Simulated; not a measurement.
# V_O (site 2) (+1) in a 216-atom cell of Li2Si2O5 (Ccc2)

Wanted: the geometry of V_O (site 2) at charge +1 in Li2Si2O5 (Ccc2), and the states that it brings. We take a cell of 216 host atoms with 1 O taken out.

Program: an electronic-structure code. Level of theory: plane-wave PAW DFT, PBEsol; relaxation and single points of a defect supercell at fixed charge in a uniform background. Results are calculated unless marked as measured.

**1. The structure**

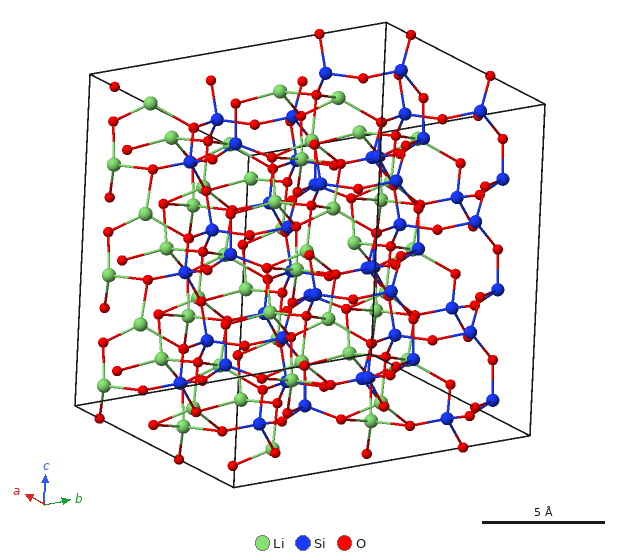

The cell as given, from a free direction (lithium green, silicon blue, oxygen red). Bonds to atoms that aren't drawn are left out. Some periodic images of atoms are drawn too.

The cell holds 215 atoms: 48 Li, 48 Si and 119 O. Its edges and angles: a = 11.652 Å, b = 14.671 Å, c = 14.369 Å, α = 90.0°, β = 90.0°, γ = 90.0°. It derives from Li2Si2O5 (space group Ccc2). Nearest the centre at fractional (0.453, 0.363, 0.643): Si52 at 1.66 Å, Si190 at 1.66 Å, Li75 at 2.04 Å, O174 at 2.64 Å, O210 at 2.64 Å, O204 at 2.65 Å, O60 at 2.67 Å, O58 at 2.67 Å. The cell carries charge +1.

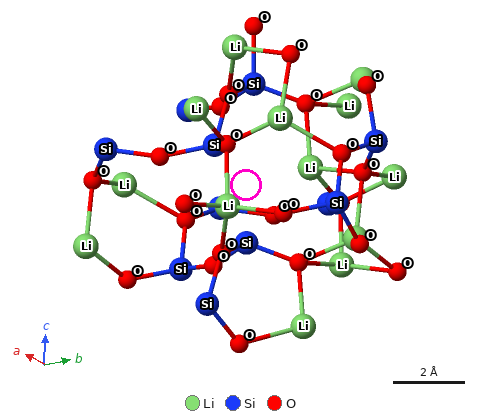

The atoms within 5 Å of the centre. A ring marks the centre wherever it is empty.

Known beforehand: the electronic dielectric constant, (2.52, 2.54, 2.57), and the static one, (5.05, 4.97, 5.61), from a response run on this crystal (DFPT, PBEsol) at that run's own cell.

The cell's shortest repeat is 11.7 Å.

Spin is on, and the cell's moment is fixed at 1 μB.

**2. Relaxation, PBEsol**

Each atom starts 0.08 Å or so off its site in a random direction. Forces are taken at the zone centre alone. The cell holds 1 electron fewer than the neutral one, with a uniform background that keeps it neutral on the whole. The electron count is odd, so at least one spin is unpaired; this run locks the moment at 1 μB.

qp1_M1.relax_smeared/input.yaml

```yaml
crystal:
  lattice:
    - [-5.82605845, 0.0, 0.0]
    - [0.0, 14.67097031, 0.0]
    - [0.0, 0.0, -4.78970753]
  atoms:
    - { symbol: Li, position: [0.1520884, 0.05748751, 0.5963174] }
    - { symbol: Li, position: [0.6520884, 0.55748751, 0.5963174] }
    - { symbol: Li, position: [0.1520884, 0.94251249, 0.0963174] }
    - { symbol: Li, position: [0.6520884, 0.44251249, 0.0963174] }
    - { symbol: Li, position: [0.3479116, 0.55748751, 0.0963174] }
    - { symbol: Li, position: [0.8479116, 0.05748751, 0.0963174] }
    - { symbol: Li, position: [0.3479116, 0.44251249, 0.5963174] }
    - { symbol: Li, position: [0.8479116, 0.94251249, 0.5963174] }
    - { symbol: Si, position: [0.34408784, 0.14774883, 0.09358496] }
    - { symbol: Si, position: [0.84408784, 0.64774883, 0.09358496] }
    - { symbol: Si, position: [0.15591216, 0.35225117, 0.09358496] }
    - { symbol: Si, position: [0.65591216, 0.85225117, 0.09358496] }
    - { symbol: Si, position: [0.15591216, 0.64774883, 0.59358496] }
    - { symbol: Si, position: [0.65591216, 0.14774883, 0.59358496] }
    - { symbol: Si, position: [0.34408784, 0.85225117, 0.59358496] }
    - { symbol: Si, position: [0.84408784, 0.35225117, 0.59358496] }
    - { symbol: O, position: [0.33174718, 0.57100984, 0.49888785] }
    - { symbol: O, position: [0.83174718, 0.07100984, 0.49888785] }
    - { symbol: O, position: [0.33174718, 0.42899016, 0.99888785] }
    - { symbol: O, position: [0.83174718, 0.92899016, 0.99888785] }
    - { symbol: O, position: [0.25, 0.75, 0.53445223] }
    - { symbol: O, position: [0.75, 0.25, 0.53445223] }
    - { symbol: O, position: [0.16825282, 0.92899016, 0.49888785] }
    - { symbol: O, position: [0.66825282, 0.42899016, 0.49888785] }
    - { symbol: O, position: [0.25, 0.25, 0.03445223] }
    - { symbol: O, position: [0.75, 0.75, 0.03445223] }
    - { symbol: O, position: [0.40512966, 0.8628393, 0.93031634] }
    - { symbol: O, position: [0.90512966, 0.3628393, 0.93031634] }
    - { symbol: O, position: [0.40512966, 0.1371607, 0.43031634] }
    - { symbol: O, position: [0.90512966, 0.6371607, 0.43031634] }
    - { symbol: O, position: [0.09487034, 0.3628393, 0.43031634] }
    - { symbol: O, position: [0.59487034, 0.8628393, 0.43031634] }
    - { symbol: O, position: [0.09487034, 0.6371607, 0.93031634] }
    - { symbol: O, position: [0.59487034, 0.1371607, 0.93031634] }
    - { symbol: O, position: [0.16825282, 0.07100984, 0.99888785] }
    - { symbol: O, position: [0.66825282, 0.57100984, 0.99888785] }
  supercell: [2, 1, 3]
  defects: [{ vacancy: 63 }]
total_charge: 1
basis:
  ecutwfc: 420
  xc_grid: 2
hamiltonian:
  xc: pbesol
kpoints:
  mp_grid: { grid: [1, 1, 1] }
magnetization:
  spin_polarized: true
  initial_magnetization: 1
  spin_locking: { lock_magnetization: hard }
scf:
  occupations: { method: fermi_dirac, width: 0.01 }
  max_iter: 80
output:
  forces: true
  charged_corrections: { epsilon: [2.52, 2.54, 2.57], static_epsilon: [5.05, 4.97, 5.61] }
relax:
  f_tol: 0.01
  max_steps: 80
  random_displacement: { amplitude: 0.08, seed: 7 }
checkpoint:
  write: "../qp1_M1.relax_smeared.run"
  compress: false
  write_wavefunctions: true
  write_every: 100000
```

Command:

```
> dft run input.yaml --threads 4 --pin off --max-ram 15073MiB --backend cpu --events-out ev --progress --plain --runs-dir out
```

Numbers of over 12 decimals in the logs are rounded to 6 here.

Log:

```text
[... repeated set-up lines and file paths are left out, and long positions are rounded to six places ...]
Engine: dft, aarch64-unknown-linux-gnu
Pseudopotentials: kind: paw
Pseudopotential: Li, paw, valence charge 3, recommended cutoff 420 eV (normal), Li.paw
Pseudopotential: Si, paw, valence charge 4, recommended cutoff 420 eV (normal), Si.paw
Pseudopotential: O, paw, valence charge 6, recommended cutoff 420 eV (normal), O.paw
Functional definition: PBEsol
  exchange = pbesol_x
  correlation = pbesol_c
Crystal: 215 atoms, lattice volume = 2456.371 Å³
Basis set: ecut = 420 eV, 47987 PW (Γ), exchange–correlation on 160×200×200 points (8 copies of the dense FFT grid, shifted against one another)
Bands: 740, of which v1, the nominal top of the filled ones, is band 525 counted from 1 (524 counted from 0)
Symmetry: 1 space group operations
k-points: 1
Non-local potential: Li, projectors of the file, l = 0: 3, l = 1: 2, l = 2: 1
Non-local potential: Si, projectors of the file, l = 0: 2, l = 1: 2, l = 2: 2
Non-local potential: O, projectors of the file, l = 0: 2, l = 1: 2, l = 2: 1
PAW form: soft (Blöchl's): semilocal exchange-correlation on the pseudo side does not see the compensation charge
PAW frozen core: Si, regenerated for the run's functional, and the local potential with it (the file was generated under x = pbe(κ = 0.804, μ = 0.219515), c = pbe(β = 0.066725))
PAW frozen core: O, regenerated for the run's functional, and the local potential with it (the file was generated under x = pbe(κ = 0.804, μ = 0.219515), c = pbe(β = 0.066725))
PAW one-centre angular grid: Li, 110 points (default); XC on 64 Gauss nodes
PAW one-centre angular grid: Si, 110 points (default); XC on 64 Gauss nodes
PAW one-centre angular grid: O, 110 points (default); XC on 64 Gauss nodes
Initial density: superposition of atomic densities (chi_scale 0.1, normalization cell, long waves kept (reshape's long-wave potential 0.46 eV rms))
Starting moments: Σ|m| = 1 μB on 215 of 215 sites
Initial wavefunctions: pseudopotential atomic-orbital guess
Functional: x = pbesol(κ = 0.804, μ = 0.123457), c = pbesol(β = 0.046)
SCF iter   1: F=—  HF=-106697.852633 eV  |F-HF|=—  |Δ(HF+E_count)|=         —  Δρ=5.51e-2 (↑5.47e-2 ↓5.51e-2)  dr2=3.92e2  dr2_m=1.12e-1  M=1.000 μB ∫|m|=1.045 μB  β_m=0.30  ethr=3.10e-3  ⟨swp⟩=6.0  Hψ=6536  notcnv=0  defer=164
preconditioner: auto → Resta (q_TF=auto, 2.368 Å⁻¹)  ε∞=2.8  [insulator: Δε(μ)=1.418 eV  Ē_g=17.049 eV  σ=0.010 eV  W_gap=1.00  n_scr=548 (ndim 8)  ℏωp=23.1 eV  f_vac=0.004  D(μ)=0.00/eV (n_scr^D=0)  ε∞_Penn≈2.8]
spin=Collinear: Resta preconditioning applied to the charge; magnetization (m = ρ↑ − ρ↓) channel mixes plain (no charge-response kernel on spin).
SCF iter   2: F=—  HF=-106608.761068 eV  |F-HF|=—  |Δ(HF+E_count)|=    8.91e1  Δρ=2.67e-2 (↑2.64e-2 ↓2.67e-2)  dr2=1.17e2  dr2_m=5.93e-2  M=1.000 μB ∫|m|=1.036 μB  β_m=0.44  ethr=3.10e-3  ⟨swp⟩=3.0  Hψ=2667  notcnv=0  defer=422
SCF iter   3: F=—  HF=-106576.060973 eV  |F-HF|=—  |Δ(HF+E_count)|=    3.27e1  Δρ=1.45e-2 (↑1.18e-2 ↓1.45e-2)  dr2=1.94e1  dr2_m=3.64e-1  M=1.000 μB ∫|m|=1.361 μB  β_m=0.63  ethr=3.10e-3  ⟨swp⟩=3.5  Hψ=2233  notcnv=0  defer=422
SCF iter   4: F=—  HF=-106574.934587 eV  |F-HF|=—  |Δ(HF+E_count)|=    1.13e0  Δρ=1.20e-2 (↑6.53e-3 ↓1.20e-2)  dr2=1.15e1  dr2_m=3.10e-1  M=1.000 μB ∫|m|=1.205 μB  β_m=0.53  ethr=1.85e-3  ⟨swp⟩=4.0  Hψ=2615  notcnv=0  defer=420
SCF iter   5: F=—  HF=-106572.689235 eV  |F-HF|=—  |Δ(HF+E_count)|=    2.25e0  Δρ=6.06e-3 (↑1.75e-3 ↓6.06e-3)  dr2=3.10e0  dr2_m=1.93e-1  M=1.000 μB ∫|m|=1.192 μB  β_m=0.68  ethr=1.09e-3  ⟨swp⟩=3.5  Hψ=2195  notcnv=0  defer=420
SCF iter   6: F=—  HF=-106572.278916 eV  |F-HF|=—  |Δ(HF+E_count)|=   4.10e-1  Δρ=3.99e-3 (↑9.49e-4 ↓3.99e-3)  dr2=1.22e0  dr2_m=7.67e-2  M=1.000 μB ∫|m|=1.143 μB  β_m=0.84  ethr=2.96e-4  ⟨swp⟩=3.0  Hψ=1720  notcnv=0  defer=423
SCF iter   7: F=—  HF=-106572.301322 eV  |F-HF|=—  |Δ(HF+E_count)|=   2.24e-2  Δρ=8.43e-3 (↑6.08e-4 ↓8.43e-3)  dr2=4.91e0  dr2_m=3.79e-1  M=1.000 μB ∫|m|=1.157 μB  β_m=0.68  ethr=1.16e-4  ⟨swp⟩=5.0  Hψ=2170  notcnv=0  defer=423  recentre
SCF iter   8: F=—  HF=-106572.161101 eV  |F-HF|=—  |Δ(HF+E_count)|=   1.40e-1  Δρ=2.46e-3 (↑4.06e-4 ↓2.46e-3)  dr2=4.14e-1  dr2_m=3.29e-2  M=1.000 μB ∫|m|=1.099 μB  β_m=0.59  ethr=1.16e-4  ⟨swp⟩=4.5  Hψ=1778  notcnv=0  defer=422
SCF iter   9: F=—  HF=-106572.146646 eV  |F-HF|=—  |Δ(HF+E_count)|=   1.45e-2  Δρ=2.18e-3 (↑1.62e-4 ↓2.18e-3)  dr2=3.34e-1  dr2_m=2.68e-2  M=1.000 μB ∫|m|=1.092 μB  β_m=0.60  ethr=3.95e-5  ⟨swp⟩=2.0  Hψ=1388  notcnv=0  defer=422
SCF iter  10: F=—  HF=-106572.124627 eV  |F-HF|=—  |Δ(HF+E_count)|=   2.20e-2  Δρ=1.82e-3 (↑7.16e-5 ↓1.82e-3)  dr2=2.07e-1  dr2_m=1.87e-2  M=1.000 μB ∫|m|=1.085 μB  β_m=0.80  ethr=3.19e-5  ⟨swp⟩=3.0  Hψ=1077  notcnv=0  defer=422
SCF iter  11: F=—  HF=-106572.118026 eV  |F-HF|=—  |Δ(HF+E_count)|=   6.60e-3  Δρ=1.68e-3 (↑1.24e-4 ↓1.68e-3)  dr2=1.95e-1  dr2_m=1.59e-2  M=1.000 μB ∫|m|=1.080 μB  β_m=0.90  ethr=1.97e-5  ⟨swp⟩=1.5  Hψ=1059  notcnv=0  defer=422
SCF iter  12: F=—  HF=-106572.126413 eV  |F-HF|=—  |Δ(HF+E_count)|=   8.39e-3  Δρ=5.38e-3 (↑1.16e-4 ↓5.38e-3)  dr2=2.10e0  dr2_m=1.63e-1  M=1.000 μB ∫|m|=1.083 μB  β_m=0.63  ethr=1.86e-5  ⟨swp⟩=3.0  Hψ=1081  notcnv=0  defer=422  recentre
SCF iter  13: F=—  HF=-106572.113914 eV  |F-HF|=—  |Δ(HF+E_count)|=   1.25e-2  Δρ=2.57e-3 (↑5.99e-5 ↓2.57e-3)  dr2=4.95e-1  dr2_m=3.70e-2  M=1.000 μB ∫|m|=1.061 μB  β_m=0.82  ethr=1.86e-5  ⟨swp⟩=1.0  Hψ=1702  notcnv=0  defer=422
SCF iter  14: F=—  HF=-106572.112416 eV  |F-HF|=—  |Δ(HF+E_count)|=   1.50e-3  Δρ=1.10e-3 (↑1.16e-4 ↓1.10e-3)  dr2=9.33e-2  dr2_m=7.13e-3  M=1.000 μB ∫|m|=1.067 μB  β_m=0.57  ethr=1.86e-5  ⟨swp⟩=3.0  Hψ=1068  notcnv=0  defer=422
SCF iter  15: F=—  HF=-106572.110929 eV  |F-HF|=—  |Δ(HF+E_count)|=   1.49e-3  Δρ=7.78e-4 (↑3.54e-5 ↓7.78e-4)  dr2=4.42e-2  dr2_m=3.45e-3  M=1.000 μB ∫|m|=1.063 μB  β_m=0.49  ethr=8.89e-6  ⟨swp⟩=1.0  Hψ=1058  notcnv=0  defer=422
SCF iter  16: F=—  HF=-106572.110204 eV  |F-HF|=—  |Δ(HF+E_count)|=   7.25e-4  Δρ=3.52e-4 (↑1.38e-5 ↓3.52e-4)  dr2=7.48e-3  dr2_m=6.84e-4  M=1.000 μB ∫|m|=1.058 μB  β_m=0.50  ethr=4.22e-6  ⟨swp⟩=1.0  Hψ=1058  notcnv=0  defer=422
SCF iter  17: F=—  HF=-106572.110090 eV  |F-HF|=—  |Δ(HF+E_count)|=   1.14e-4  Δρ=6.92e-5 (↑9.30e-6 ↓6.92e-5)  dr2=1.78e-4  dr2_m=2.55e-5  M=1.000 μB ∫|m|=1.058 μB  β_m=0.50  ethr=7.14e-7  ⟨swp⟩=1.0  Hψ=1058  notcnv=0  defer=422
[...]
[... the SCF cycles and remarks between the steps are left out from here to the last step ...]
relax step   2: F+E_penalty+E_count = -106581.56425940 eV  Δ(F+E_penalty+E_count) = -9.457e0 eV  max|allowed force component| = 4.151e0 eV/Å  Δτ_max = 0.0947 Å  (13 SCF iters, dr2 threshold 1.00e-4 eV, accepted)
relax step   3: F+E_penalty+E_count = -106587.57812953 eV  Δ(F+E_penalty+E_count) = -6.014e0 eV  max|allowed force component| = 8.537e-1 eV/Å  Δτ_max = 0.2000 Å  (7 SCF iters, dr2 threshold 1.00e-4 eV, accepted)
relax step   4: F+E_penalty+E_count = -106587.90559362 eV  Δ(F+E_penalty+E_count) = -3.275e-1 eV  max|allowed force component| = 2.161e-1 eV/Å  Δτ_max = 0.0649 Å  (6 SCF iters, dr2 threshold 4.55e-5 eV, accepted)
relax step   5: F+E_penalty+E_count = -106587.76181894 eV  Δ(F+E_penalty+E_count) = +1.438e-1 eV  max|allowed force component| = 3.071e-1 eV/Å  Δτ_max = 0.1377 Å  (8 SCF iters, dr2 threshold 2.92e-6 eV, rejected (line search))
relax step   6: F+E_penalty+E_count = -106587.93793023 eV  Δ(F+E_penalty+E_count) = -3.234e-2 eV  max|allowed force component| = 5.001e-2 eV/Å  Δτ_max = 0.0321 Å  (9 SCF iters, accepted)
relax step   7: F+E_penalty+E_count = -106587.94073018 eV  Δ(F+E_penalty+E_count) = -2.800e-3 eV  max|allowed force component| = 2.676e-2 eV/Å  Δτ_max = 0.0073 Å  (6 SCF iters, dr2 threshold 1.56e-7 eV, accepted)
relax step   8: F+E_penalty+E_count = -106587.94162031 eV  Δ(F+E_penalty+E_count) = -8.901e-4 eV  max|allowed force component| = 1.856e-2 eV/Å  Δτ_max = 0.0048 Å  (6 SCF iters, accepted)
relax step   9: F+E_penalty+E_count = -106587.94227654 eV  Δ(F+E_penalty+E_count) = -6.562e-4 eV  max|allowed force component| = 1.641e-2 eV/Å  Δτ_max = 0.0084 Å  (7 SCF iters, accepted)
relax step  10: F+E_penalty+E_count = -106587.94254932 eV  Δ(F+E_penalty+E_count) = -2.728e-4 eV  max|allowed force component| = 1.381e-2 eV/Å  Δτ_max = 0.0057 Å  (6 SCF iters, dr2 threshold 1.30e-7 eV, accepted)
relax step  11: F+E_penalty+E_count = -106587.94273520 eV  Δ(F+E_penalty+E_count) = -1.859e-4 eV  max|allowed force component| = 8.813e-3 eV/Å  Δτ_max = 0.0066 Å  (6 SCF iters, dr2 threshold 1.35e-7 eV, accepted)
iter 1 solved again at ethr=6.38e-12 eV; its pass at ethr=3.10e-3 eV (dr2=6.69e-8 eV) is discarded
SCF iter   1: F=—  HF=-106587.942735 eV  |F-HF|=—  |Δ(HF+E_count)|=         —  Δρ=1.10e-6 (↑1.10e-6 ↓1.09e-6)  dr2=6.68e-8  dr2_m=2.94e-10  M=1.000 μB ∫|m|=1.046 μB  β_m=0.30  ethr=6.38e-12  ⟨swp⟩=1.0  Hψ=4104  notcnv=0  defer=423
SCF iter   2: F=-106587.942735 eV  HF=-106587.942735 eV  |F-HF|=4.82e-9  |Δ(HF+E_count)|=   1.03e-9  Δρ=7.07e-7 (↑7.07e-7 ↓7.00e-7)  dr2=3.08e-8  dr2_m=1.41e-10  M=1.000 μB ∫|m|=1.046 μB  ethr=6.36e-12  ⟨swp⟩=3.0  Hψ=2539  notcnv=0
SCF 12 converged in 2 iterations: F = -106587.942735 eV  dr2 = 3.08e-8
relax step  12: F+E_penalty+E_count = -106587.94273521 eV  Δ(F+E_penalty+E_count) = -1.176e-8 eV  max|allowed force component| = 8.809e-3 eV/Å  Δτ_max = 0.0000 Å  (2 SCF iters, accepted)
NSCF: frozen V_eff on 1 k-points
the band table was solved once a step of the walk had ended and its energy, with any forces and stress, was formed, with the checks that follow a solve (6097 applications of the Hamiltonian). They found nothing against the state; [...]
SCF converged after 2 iterations
Magnetization: 1.0000 μB (525.0000 up, 524.0000 down)
Absolute magnetization: 1.0496 μB (∫|ρ↑−ρ↓|, with the PAW one-centre terms)
Spin contamination: 0.0017 ħ² per cell (⟨S²⟩ above its minimum at these occupations)
Per-site moments (μB) at R_I (Å): [(9.358277699165611e-6, 0.798475), (9.104519327009911e-6, 0.795650), (1.4763754585610256e-7, 0.797781), [... 212 left out ...]
Free energy (F): -106587.942735 eV
Harris-Foulkes:  -106587.942735 eV  (|F-HF|=4.82e-9)
Internal energy: -106587.942735 eV  (E = F + TS)
E sigma→0 (E₀):  -106587.942735 eV
Fermi energy:    3.427805 (↑ 5.318410, ↓ 3.288592) eV
--- Per-component energies (eV) ---
  E_band       = -7481.515051
  E_kinetic    = 24368.563421
  E_local      = -62248.931377  (includes V_loc(G=0)·N_el)
  E_nonlocal   = 5339.527268
  E_hartree    = 22139.725824
  E_xc         = -11911.482592
  E_vxc        = -14175.663913  (∫ρ·V_xc dr)
  E_paw        = -43119.131138  (= ΣΔE_a)
  E_vpaw       = -5044.765043  (= ΣTr[D̂ρ^β])
  E_aug_tail   = 0.303893  (compensation charges beyond the density's cutoff)
  E_ewald      = -41162.232207
  E_core_change = 5.714173  (= ΣΔE_core)
  E_smearing   = -0.000000  (= −TS)
  E_closure    = 0.000000  (closes the sum)
  E_deformation_potential = 12.918975  (in the stress; not in F)
  Σ components = -106587.942735   (vs F -106587.942735, Δ=0.00e0)
--- Forces (eV/Å), atoms counted from 1 ---
  atom   1  Li    -0.00051344     0.00068169     0.00072090
  atom   2  Li    -0.00077020    -0.00063969     0.00055727
  [... 49 atoms left out ...]
  atom  52  Si     0.00187165     0.00160921    -0.00701377
  [... 5 atoms left out ...]
  atom  58  O     -0.00274767    -0.00037634     0.00878980
  [... 1 atom left out ...]
  atom  60  O     -0.00346265    -0.00425554     0.00072067
  [... 14 atoms left out ...]
  atom  75  Li     0.00308328    -0.00089981     0.00142765
  [... 11 atoms left out ...]
  atom  87  Si     0.00035031     0.00148375     0.00209479
  [... 74 atoms left out ...]
  atom 162  O      0.00192409     0.00090364    -0.00006038
  [... 11 atoms left out ...]
  atom 174  O      0.00222477     0.00045352    -0.00063845
  [... 15 atoms left out ...]
  atom 190  Si    -0.00118195     0.00097150     0.00386119
  [... 13 atoms left out ...]
  atom 204  O     -0.00158808    -0.00033049    -0.00194908
  [... 5 atoms left out ...]
  atom 210  O      0.00084609    -0.00392403    -0.00244360
  [... 5 atoms left out ...]
  max |Σ_I F_I| component: 5.59e-5 eV/Å
--- Charged-cell corrections in eV (Makov–Payne, q = +1.000 e, ε = [5.050, 4.970, 5.610]) ---
  F (periodic)     = -106587.942735  (uncorrected; the corrections below are reported, never added to it)
  E_corr1          = +0.286649  (monopole, q²α_M/2ε̄L, of the cell on which ε is isotropic)
  F Makov-Payne    = -106587.656086  (F + E_corr1; no measured alignment; for a localised charge, not one spread in a band: unchecked)
  no potential alignment in this run, which stands beside a crystal: run the host's input off dft write-host-input, and read the two finished runs by dft place-levels (neither reads a slab, a wire or a sheet, whose cell leaves a vacuum)
--- Band table (eV) ---
  k-point 0 ↑: bands = ["-39.1980", "-39.0290", "-38.9818", "-38.9353", [... 732 left out ...] "14.7671", "14.7805", "14.7932", "14.8173"]
  k-point 0 ↓: bands = ["-39.1969", "-39.0276", "-38.9791", "-38.9349", [... 732 left out ...] "14.7707", "14.7843", "14.7969", "14.8266"]
--- Relaxed structure (12 steps of the walk, 11 accepted, 0 SCFs on fresh bases) ---
  F+E_penalty+E_count = -106587.94273521 eV   max|allowed force component| = 8.809e-3 eV/Å
  atoms:
    - { symbol: Li, position: [0.076306, 0.057389, 0.199829] }
    - { symbol: Li, position: [0.325870, 0.558357, 0.198743] }
    [... 49 atoms left out ...]
    - { symbol: Si, position: [0.434515, 0.349168, 0.533464] }
    [... 5 atoms left out ...]
    - { symbol: O, position: [0.384864, 0.248118, 0.524805] }
    [... 1 atom left out ...]
    - { symbol: O, position: [0.345612, 0.429426, 0.521204] }
    [... 14 atoms left out ...]
    - { symbol: Li, position: [0.313414, 0.450349, 0.698877] }
    [... 11 atoms left out ...]
    - { symbol: Si, position: [0.416754, 0.351852, 0.862080] }
    [... 74 atoms left out ...]
    - { symbol: O, position: [0.660373, 0.430578, 0.658987] }
    [... 11 atoms left out ...]
    - { symbol: O, position: [0.554015, 0.361073, 0.475143] }
    [... 15 atoms left out ...]
    - { symbol: Si, position: [0.583358, 0.349570, 0.694539] }
    [... 13 atoms left out ...]
    - { symbol: O, position: [0.622578, 0.247366, 0.673764] }
    [... 5 atoms left out ...]
    - { symbol: O, position: [0.539341, 0.363645, 0.801215] }
    [... 5 atoms left out ...]
```

Wall time 23 min (4 threads of Arm Neoverse V1, shared host); peak memory 9.1 GiB; 1.5 h of CPU time.

(Part 1 of 2 ends here.)

[Logs are printed without paths, hosts, clocks, repeated set-up lines and the standing remarks that a program may print on its own settings, such as how far it seeks lower states.]

[Hosts, paths, dates, database ids (printed as entryN), source tags and the programs' standing remarks are cut or masked in the printed files.]

[A defect's name tells the site on which it was built; relaxed atoms can leave that site.]

[For some hosts the program warned that the k-mesh of the response run may be too coarse for force constants and the static dielectric constant; such warnings are not shown here.]
